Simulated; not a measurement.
**Energy of Al along a strain of the cell**

System: Al (P6₃/mmc, 4 atoms in the cell).
Method: DFT PBE+D3(BJ), scalar-relativistic, plane waves, PAW, no spin polarisation.

The 9 runs differ only in the geometry, by a strain of the cell at fixed fractional positions. Against run 5, the strain is εzz = η. The structure derives from a Materials Project entry.

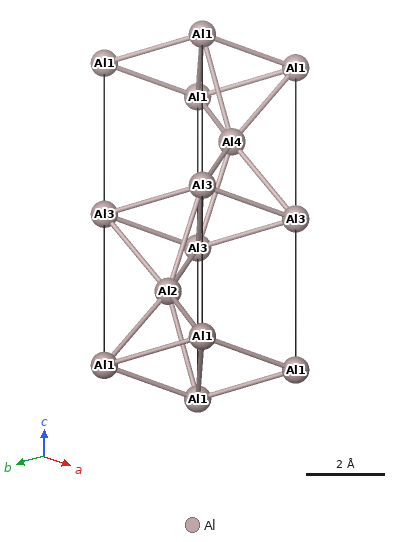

Figure 1. The structure of run 5 (ball-and-stick view of the cell of the calculation, seen at an oblique angle; atoms are numbered from 1 in the order of the input).

**Input of run 5**
```yaml
crystal:
  lattice:
    - [2.8654, 0.0, 0.0]
    - [-1.4327, 2.481509192, 0.0]
    - [0.0, 0.0, 9.508]
  atoms:
    - { symbol: Al, position: [0.0, 0.0, 0.0] }
    - { symbol: Al, position: [0.3333333333, 0.6666666667, 0.25] }
    - { symbol: Al, position: [0.0, 0.0, 0.5] }
    - { symbol: Al, position: [0.6666666667, 0.3333333333, 0.75] }
basis:
  ecutwfc: 420
kpoints:
  mp_grid: { grid: [18, 18, 4] }
hamiltonian:
  xc: pbe
  dispersion: d3bj
scf:
  occupations: { method: gaussian, width: 0.15 }
output:
  forces: true
  stress: true
  eigenvalues: true
```

Command:
```bash
dft run input.yaml --threads 2 --pin off --max-ram 4096MiB --backend cpu --events-out ev --progress --plain --runs-dir out
```

Run 7 differs from it as follows:
```diff
-    - [0.0, 0.0, 9.508]
+    - [0.0, 0.0, 10.0403]
```

**Results, with one run withheld**

```tsv
run	strain parameter η (%)	free energy per atom, from the lowest run given (meV)	pressure (GPa)
1	−16.7964	186.23	17.56
2	−13.9977	102.27	11.55
3	−8.3982	11.95	2.70
4	−5.5995	0.00	−0.42
5	0.0000	9.78	−4.71
6	2.7987	28.21	−6.16
7	5.5984	?	?
8	8.3982	83.52	−8.16
9	11.1969	115.74	−8.80
```

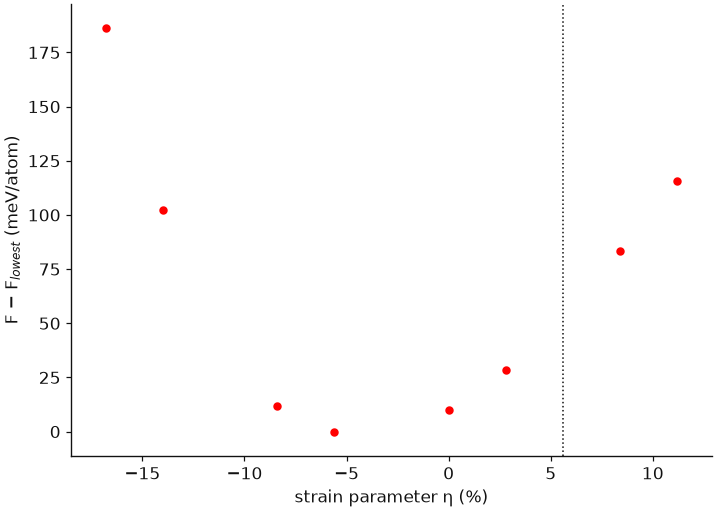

Figure 2. Free energy per atom of the runs given; the dotted line marks run 7.

Estimate the energy of run 7 from the others.

A cubic polynomial in the coordinate, fitted to the 8 runs given, misses them by at most 2.41 meV per atom. With x = η + 2.7997, it reads F = −3.0472 + 2.1418 x + 0.77962 x² − 0.023776 x³ (meV per atom). At run 7 it gives 55.84 meV per atom, and the run itself gives 52.93. The fit has its minimum at η = −4.0964 %. So low a polynomial doesn't follow these energies more closely.

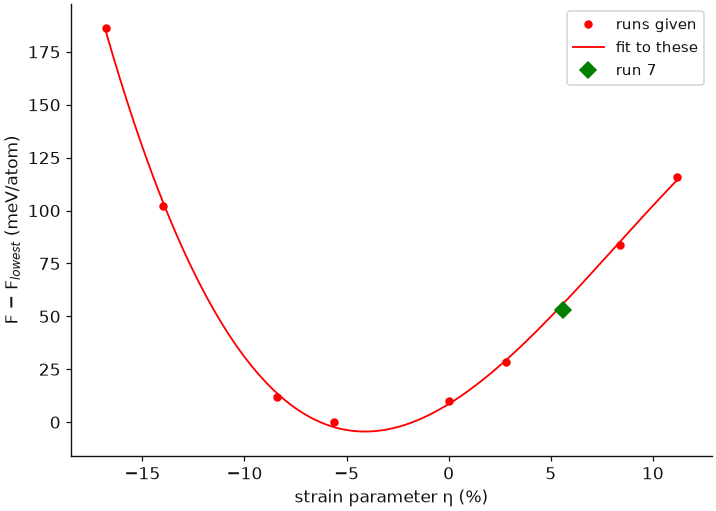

Figure 3. The fit and the withheld run.

**Output, shortened to warnings, some set-up lines, iterations and results (run 7)**
```
Basis set: ecut = 420 eV, 1401 PW (Γ), exchange–correlation on 40×40×144 points (8 copies of the dense FFT grid, shifted against one another)
Symmetry: 24 space group operations
k-points: 111 of 1296
Initial density: superposition of atomic densities (neutral atoms: chi_scale 0, normalization atom), corrected by the library's trained network
[...]
SCF iter   1: F=—  HF=-2151.103952 eV  |F-HF|=—  |Δ(HF+E_count)|=         —  Δρ=8.95e-4  dr2=4.72e-4  ethr=1.77e-3  ⟨swp⟩=6.5  Hψ=9060  notcnv=0
SCF iter   2: F=—  HF=-2151.104116 eV  |F-HF|=—  |Δ(HF+E_count)|=   1.63e-4  Δρ=5.26e-4  dr2=1.69e-4  ethr=3.93e-6  ⟨swp⟩=1.7  Hψ=2225  notcnv=0
SCF iter   3: F=—  HF=-2151.104141 eV  |F-HF|=—  |Δ(HF+E_count)|=   2.46e-5  Δρ=6.64e-5  dr2=3.35e-6  ethr=1.41e-6  ⟨swp⟩=1.3  Hψ=1264  notcnv=0
SCF iter   4: F=—  HF=-2151.104188 eV  |F-HF|=—  |Δ(HF+E_count)|=   4.75e-5  Δρ=2.12e-5  dr2=3.88e-7  ethr=2.79e-8  ⟨swp⟩=1.6  Hψ=1394  notcnv=0
SCF iter   5: F=—  HF=-2151.104188 eV  |F-HF|=—  |Δ(HF+E_count)|=   5.29e-8  Δρ=1.02e-5  dr2=4.10e-7  ethr=3.23e-9  ⟨swp⟩=2.0  Hψ=1584  notcnv=0
SCF iter   6: F=-2151.104188 eV  HF=-2151.104188 eV  |F-HF|=2.35e-10  |Δ(HF+E_count)|=   1.03e-7  Δρ=1.32e-6  dr2=1.29e-9  ethr=8.33e-10  ⟨swp⟩=3.0  Hψ=4535  notcnv=0
SCF 1 converged in 6 iterations: F = -2151.104188 eV  dr2 = 1.29e-9
SCF converged after 6 iterations
Free energy (F): -2151.104188 eV
Harris-Foulkes:  -2151.104188 eV  (|F-HF|=2.35e-10)
Internal energy: -2151.087292 eV  (E = F + TS)
E sigma→0 (E₀):  -2151.095740 eV
Entropy (-TS):   -0.016896 eV (-4.224 meV/atom)
Fermi energy:    7.144256 eV
--- Per-component energies (eV) ---
  E_band       = 35.208666
  E_kinetic    = 86.572542
  E_local      = 34.177052  (includes V_loc(G=0)·N_el)
  E_nonlocal   = 41.057760
  E_hartree    = 0.450395
  E_xc         = -156.960226
  E_vxc        = -113.234184  (∫ρ·V_xc dr)
  E_paw        = -1868.896660  (= ΣΔE_a)
  E_vpaw       = -14.265310  (= ΣTr[D̂ρ^β])
  E_aug_tail   = -0.000008  (compensation charges beyond the density's cutoff)
  E_ewald      = -286.247177
  E_disp       = -1.240969  (pairwise vdW)
  E_smearing   = -0.016896  (= −TS)
  E_closure    = -0.000000  (closes the sum)
  Σ components = -2151.104188   (vs F -2151.104188, Δ=0.00e0)
--- Forces (eV/Å), atoms counted from 1 ---
  atom   1  Al    -0.00000000     0.00000000     0.00000000
  atom   2  Al    -0.00000000    -0.00000000     0.00000000
  atom   3  Al    -0.00000000    -0.00000000     0.00000000
  atom   4  Al    -0.00000000     0.00000000     0.00000000
  max |Σ_I F_I| component: 1.39e-17 eV/Å
--- Stress (GPa, compression-positive) ---
       -6.137463      -0.000000       0.000000
        0.000000      -6.137463       0.000000
        0.000000       0.000000      -9.639157
  P = ⅓ Tr σ = -7.3047 GPa (-73.047 kbar)
```

Timing: 9 timed runs behind this (PBE+D3(BJ) single point; inputs of 4 atoms) took 1.2 to 1.9 s of wall time each (median 1.5 s), on 2 threads of Intel Xeon 6975P-C (Granite Rapids). The hosts were shared, and the program was a development build.
